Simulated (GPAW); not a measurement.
# Local fields in the response of GaN

GaN in the hexagonal space group P6₃mc; a = 3.180 Å and c = 5.166 Å. The run used LDA in GPAW, with local fields in the random-phase approximation (RPA), on a mesh of 12 × 12 × 6 k-points, with Lorentzian lines of 0.30 eV full width, widened afterwards by a Gaussian of 0.49 eV to dampen the ripples of the k-mesh. The field points across the optic axis.

An outer field makes the electrons answer unevenly within the cell, and that unevenness acts back on them. Leaving it out gives the dashed curve.

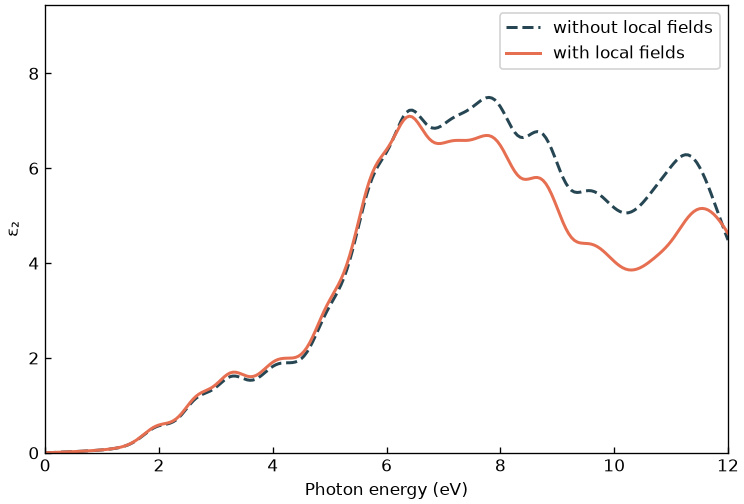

Local fields take the electrons' dielectric constant ε∞ from 5.88 to 5.67, a change of −3.6 %. Over the range shown they shrink the area under ε₂ by 10 %.

Small bumps, above all near the onset, can be left over from the k-mesh. The attraction between electron and hole is left out; it would move strength to lower energies. The gap of LDA is as a rule too small: direct transitions that show just above it here may need more energy in the real crystal.

Unless a measurement is named, the values are calculated.

Wall times in the study that this comes from, which may hold more runs than are used here (GPAW, LDA, GaN, 4 atoms, cutoff 500 eV), all on 1 thread of Arm Neoverse V1, shared host:

| run | k-mesh | local-field cutoff | wall time |
| --- | --- | --- | --- |
| SCF | 9×9×5 | – | 17 s |
| states at fixed density | 12×12×6 | – | 2 min |
| dielectric function | 12×12×6 | 50 eV | 16 s |

Each time is that of one step. Some steps read the files of earlier runs, which need not all be listed here.
